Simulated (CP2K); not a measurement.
**wB97X/def2-SVP run of C3H6O (propylene oxide)**

Aim: the energy change on altering one bond length of C3H6O (propylene oxide) at wB97X/def2-SVP, from 2 runs. 

Program for the calculation: CP2K 2026.2.

**Measured values to compare with.**

NIST CCCBDB quotes, for the gas: dipole moment 2.01 D.

The runs below are set against these values where they give the same quantity.

## Step 1: The system as given

C3H6O has 10 atoms, charge 0, and is taken as a singlet. As SMILES, `CC1CO1`. The coordinates come from a PBE0-D4/def2-TZVP relaxation.

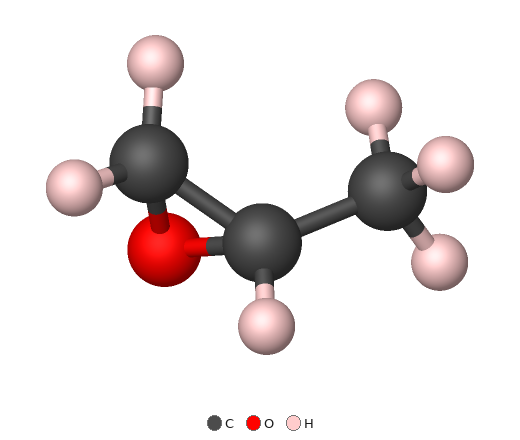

The structure, seen from a chosen angle (carbon dark grey, oxygen red, hydrogen pink).

## Step 2: A single-point energy at wB97X/def2-SVP

File molecule.xyz:

```xyz
10

C      0.210800     0.403200    -1.162600
C      0.448800    -0.233800     0.169000
C     -0.546800    -0.202400     1.234900
O     -0.330600    -1.380700     0.475800
H     -0.858600     0.462700    -1.372600
H      0.629100     1.412900    -1.185300
H      0.685000    -0.176600    -1.958300
H      1.492600    -0.328400     0.468200
H     -1.496300     0.297800     1.056000
H     -0.234000    -0.254600     2.274900
```

File calc.inp:

```
&GLOBAL
    PROJECT_NAME calc
    RUN_TYPE ENERGY
    PRINT_LEVEL MEDIUM
&END GLOBAL

&FORCE_EVAL
    METHOD QUICKSTEP
    &DFT
        BASIS_SET_FILE_NAME ./def2_svp.basis
        POTENTIAL_FILE_NAME POTENTIAL
        &QS
            METHOD GAPW
            EPS_DEFAULT 1.0E-10
        &END QS
        &MGRID
            CUTOFF 280
            REL_CUTOFF 50
            NGRIDS 4
        &END MGRID
        &POISSON
            PERIODIC NONE
            POISSON_SOLVER MULTIPOLE
        &END POISSON
        &SCF
            SCF_GUESS ATOMIC
            EPS_SCF 1.0E-07
            MAX_SCF 150
            ADDED_MOS 3
            &DIAGONALIZATION
                ALGORITHM STANDARD
            &END DIAGONALIZATION
            &MIXING
                METHOD DIRECT_P_MIXING
                ALPHA 0.4
            &END MIXING
        &END SCF
        &XC
            &XC_FUNCTIONAL
                &HYB_GGA_XC_WB97X
                &END HYB_GGA_XC_WB97X
            &END XC_FUNCTIONAL
            &HF
                FRACTION 1.0
                &SCREENING
                    EPS_SCHWARZ 1.0E-10
                &END SCREENING
                &INTERACTION_POTENTIAL
                    POTENTIAL_TYPE MIX_CL
                    SCALE_COULOMB 0.157706
                    SCALE_LONGRANGE 0.842294
                    OMEGA 0.3
                &END INTERACTION_POTENTIAL
                &MEMORY
                    MAX_MEMORY 1050
                &END MEMORY
            &END HF
        &END XC
        &PRINT
            &MOMENTS
                PERIODIC F
                REFERENCE COM
                MAX_MOMENT 1
            &END MOMENTS
            &MO ON
                ENERGIES T
                OCCUPATION_NUMBERS T
                NDIGITS 6
                &EACH
                    QS_SCF 0
                &END EACH
                ADD_LAST NUMERIC
            &END MO
            &LOWDIN ON
            &END LOWDIN
            &HIRSHFELD OFF
            &END HIRSHFELD
            &MO_MOLDEN ON
                NDIGITS 8
            &END MO_MOLDEN
        &END PRINT
    &END DFT
    &SUBSYS
        &CELL
            ABC 10 9.8 11.2
            PERIODIC NONE
        &END CELL
        &TOPOLOGY
            COORD_FILE_NAME molecule.xyz
            COORD_FILE_FORMAT XYZ
            &CENTER_COORDINATES
            &END CENTER_COORDINATES
        &END TOPOLOGY
        &KIND C
            BASIS_SET def2-SVP
            POTENTIAL ALL
            LEBEDEV_GRID 194
            RADIAL_GRID 100
        &END KIND
        &KIND O
            BASIS_SET def2-SVP
            POTENTIAL ALL
            LEBEDEV_GRID 194
            RADIAL_GRID 100
        &END KIND
        &KIND H
            BASIS_SET def2-SVP
            POTENTIAL ALL
            LEBEDEV_GRID 194
            RADIAL_GRID 100
        &END KIND
    &END SUBSYS
&END FORCE_EVAL
```

Command:

```sh
OMP_NUM_THREADS=1 cp2k.psmp calc.inp > calc.out
```

What it wrote:

```text
CP2K| version string:                                       CP2K version 2026.2
 CP2K| Input file name                                                  calc.inp

 GLOBAL| Basis set file name                                    ./def2_svp.basis
 GLOBAL| Potential file name                                           POTENTIAL
 GLOBAL| Coordinate file name                                       molecule.xyz
 GLOBAL| Method name                                                        CP2K
 GLOBAL| Project name                                                       calc
 GLOBAL| Run type                                                         ENERGY
 GLOBAL| FFT library                                                       FFTW3
 GLOBAL| Diagonalization library                                       ScaLAPACK
 GLOBAL| Global print level                                               MEDIUM
 GLOBAL| Total number of message passing processes                             1
 GLOBAL| Number of threads for this process                                    1
 GLOBAL| CPU model name                                                  UNKNOWN

 CELL| Volume [angstrom^3]:                                          1097.600000
 CELL| Vector a [angstrom]:      10.000     0.000     0.000   |a| =    10.000000
 CELL| Vector b [angstrom]:       0.000     9.800     0.000   |b| =     9.800000
 CELL| Vector c [angstrom]:       0.000     0.000    11.200   |c| =    11.200000
 CELL| Angle (b,c), alpha [degree]:                                    90.000000
 CELL| Angle (a,c), beta  [degree]:                                    90.000000
 CELL| Angle (a,b), gamma [degree]:                                    90.000000
 CELL| Numerically orthorhombic:                                             YES
 CELL| Periodicity                                                          NONE

 GENERATE|  Preliminary Number of Bonds generated:                             0
 GENERATE|  Achieved consistency in connectivity generation.

 PW_GRID| Information for grid number                                          1
 PW_GRID| Cutoff [a.u.]                                                     25.4
 PW_GRID| spherical cutoff:                                                   NO
 PW_GRID|   Bounds   1              0      49                Points:          50
 PW_GRID|   Bounds   2              0      49                Points:          50
 PW_GRID|   Bounds   3              0      49                Points:          50
 PW_GRID| Volume element (a.u.^3)  0.5926E-01     Volume (a.u.^3)      7406.9720
 PW_GRID| Grid span                                                    HALFSPACE

 DFT| Spin restricted Kohn-Sham (RKS) calculation                            RKS
 DFT| Multiplicity                                                             1
 DFT| Number of spin states                                                    1
 DFT| Charge                                                                   0
 DFT| Self-interaction correction (SIC)                                       NO
 DFT| Cutoffs: density                                              1.000000E-10
 DFT|          gradient                                             1.000000E-10
 DFT|          tau                                                  1.000000E-10
 DFT|          cutoff_smoothing_range                               0.000000E+00
 DFT| XC density smoothing                                                  NONE
 DFT| XC derivatives                                                          PW

 FUNCTIONAL| HYB_GGA_XC_WB97X:
 FUNCTIONAL| {scale=1.000, spin-unpolarized}

[... 218 lines left out ...]
  Step     Update method      Time    Convergence         Total energy    Change
[... 1 line left out ...]
  Decoupling Energy:                                               0.0000009530
[... 2 lines left out ...]
  Decoupling Energy:                                               0.0000816738
[... 1 line left out ...]
  Decoupling Energy:                                               0.0001210585
[... 1 line left out ...]
  Decoupling Energy:                                               0.0001413838
[... 1 line left out ...]
  Decoupling Energy:                                               0.0001515770
[... 1 line left out ...]
  Decoupling Energy:                                               0.0001563427
[... 1 line left out ...]
  Decoupling Energy:                                               0.0001580149
[... 1 line left out ...]
  Decoupling Energy:                                               0.0001592099
     8 DIIS/Diag.  0.14E-02    1.0     0.00053576      -192.9152044897 -1.09E-06
  Decoupling Energy:                                               0.0001586502
     9 DIIS/Diag.  0.11E-03    1.0     0.00010080      -192.9152052520 -7.62E-07
  Decoupling Energy:                                               0.0001587401
    10 DIIS/Diag.  0.12E-03    1.0     0.00011725      -192.9152052289  2.31E-08
  Decoupling Energy:                                               0.0001586886
    11 DIIS/Diag.  0.77E-05    1.0     0.00000850      -192.9152052768 -4.80E-08
  Decoupling Energy:                                               0.0001586875
    12 DIIS/Diag.  0.44E-05    1.0     0.00000221      -192.9152052770 -1.79E-10
  Decoupling Energy:                                               0.0001586909
    13 DIIS/Diag.  0.29E-05    1.0     0.00000117      -192.9152052770 -1.90E-11
  Decoupling Energy:                                               0.0001586883
    14 DIIS/Diag.  0.86E-06    1.0     0.00000039      -192.9152052770 -4.89E-12
  Decoupling Energy:                                               0.0001586891
    15 DIIS/Diag.  0.26E-06    1.0     0.00000011      -192.9152052770 -4.26E-13
  Decoupling Energy:                                               0.0001586890
    16 DIIS/Diag.  0.81E-07    1.0     0.00000003      -192.9152052770 -1.99E-13

  *** SCF run converged in    16 steps ***

  Electronic density on regular grids:        -25.0712674853        6.9287325147
  Core density on regular grids:               32.0000000000        0.0000000000
  Hard and soft densities (Lebedev):          -57.1027895139      -50.1740571100
  Total Rho_soft + Rho1_hard - Rho1_soft      -31.9999998892
  Total charge density (r-space):               0.0000001108
  Total Rho_soft + Rho0_soft (g-space):         0.0000000274

  Overlap energy of the core charge distribution:               0.00000565737421
  Self energy of the core charge distribution:               -168.71120383823850
  Core Hamiltonian energy:                                    -25.18663131648676
  Hartree energy:                                              59.86901085435935
  Exchange-correlation energy:                                 -6.85783850407061
  Hartree-Fock Exchange energy:                                -8.31001219738150

  GAPW| Exc from hard and soft atomic rho1:                   -11.87698467291015
  GAPW| local Eh = 1 center integrals:                        -31.84155125968097

  Total energy:                                              -192.91520527703491

 MO| EIGENVALUES AND OCCUPATION NUMBERS
 MO|
 MO|  Index      Eigenvalue [a.u.]        Eigenvalue [eV]             Occupation
 MO|      1             -19.205988            -522.621508               2.000000
 MO|      2             -10.321935            -280.874137               2.000000
 MO|      3             -10.316126            -280.716074               2.000000
[... 15 lines of this table left out ...]
 MO|     19               0.191574               5.213005               0.000000
 MO| Sum:                                                              32.000000
 MO| E(Fermi):           -0.370777 a.u.        -10.089356 eV
 MO| Band gap:            0.531661 a.u.         14.467225 eV

 !-----------------------------------------------------------------------------!
                     Mulliken Population Analysis

 #  Atom  Element  Kind  Atomic population                           Net charge
       1     C        1          5.964336                              0.035664
       2     C        1          6.039551                             -0.039551
       3     C        1          5.863129                              0.136871
[... 6 lines of this table left out ...]
      10     H        3          0.959122                              0.040878
 # Total charge                             32.000000                 -0.000000

 !-----------------------------------------------------------------------------!

 LOWDIN POPULATION ANALYSIS

 #  Atom  Element  Kind  Atomic population                           Net charge
       1     C        1          6.064827                             -0.064827
       2     C        1          5.956172                              0.043828
       3     C        1          5.937737                              0.062263
[... 6 lines of this table left out ...]
      10     H        3          0.983399                              0.016601
 # Total charge                             32.000000                 -0.000000

 ELECTRIC/MAGNETIC MOMENTS
  Reference Point [Bohr]              9.33124925      8.54394709     10.60179255
  Charges
    Electronic=    -32.00000000    Core=    32.00000000    Total=    -0.00000000
  Dipoles are based on the traditional operator.
  Dipole moment [Debye]
    X=  0.5035042E+00 Y=  0.1966027E+01 Z=  0.1149401E+00  Total=      2.0327294

 ENERGY| Total FORCE_EVAL ( QS ) energy [hartree]           -192.915205277034914

 MEMORY| Estimated peak process memory [MiB]                                 674

 -------------------------------------------------------------------------------
 ----                             MULTIGRID INFO                            ----
 -------------------------------------------------------------------------------
 count for grid        1:           3389          cutoff [a.u.]          140.00
 count for grid        2:           1062          cutoff [a.u.]           46.67
 count for grid        3:            397          cutoff [a.u.]           15.56
 count for grid        4:             12          cutoff [a.u.]            5.19
 total gridlevel count  :           4860

 -------------------------------------------------------------------------------
 -                                                                             -
 -                                T I M I N G                                  -
 -                                                                             -
 -------------------------------------------------------------------------------
 SUBROUTINE                       CALLS  ASD         SELF TIME        TOTAL TIME
                                MAXIMUM       AVERAGE  MAXIMUM  AVERAGE  MAXIMUM
 CP2K                                 1  1.0    0.015    0.015   18.385   18.385
 qs_energies                          1  2.0    0.000    0.000   18.096   18.096
 scf_env_do_scf                       1  3.0    0.000    0.000   17.935   17.935
 scf_env_do_scf_inner_loop           16  4.0    0.001    0.001   17.935   17.935
 qs_ks_update_qs_env                 16  5.0    0.000    0.000   16.413   16.413
 rebuild_ks_matrix                   16  6.0    0.000    0.000   16.412   16.412
 qs_ks_build_kohn_sham_matrix        16  7.0    0.002    0.002   16.412   16.412
 qs_vxc_create                       16  8.0    0.000    0.000    6.990    6.990
 xc_vxc_pw_create                    16  9.0    0.096    0.096    6.990    6.990
 fft_wrap_pw1pw2                    293 10.3    0.004    0.004    5.870    5.870
 fft_wrap_pw1pw2_140                194 11.7    0.056    0.056    5.674    5.674
 xc_rho_set_and_dset_create          16 10.0    0.063    0.063    4.554    4.554
 xc_functional_eval                 336 10.0    0.002    0.002    4.384    4.384
 libxc_lda_eval                     336 11.0    4.377    4.377    4.382    4.382
 hfx_ks_matrix                       16  8.0    0.000    0.000    3.751    3.751
 -------------------------------------------------------------------------------

 -------------------------------------------------------------------------------
```

Wall time 19 s (1 thread of Arm Neoverse V2, shared host); peak memory 0.66 GiB.

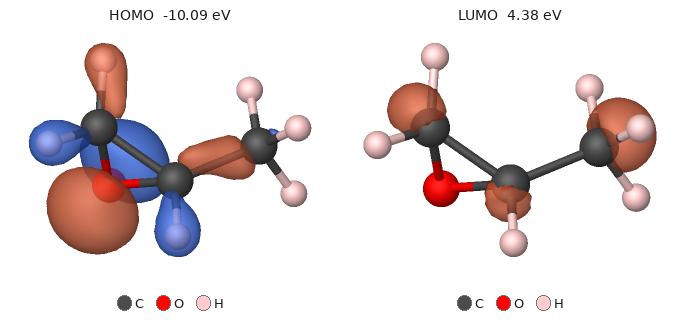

Frontier orbitals of this run, surfaces at ±0.2 Å^-3/2.

(Part 1 of 2 ends here.)
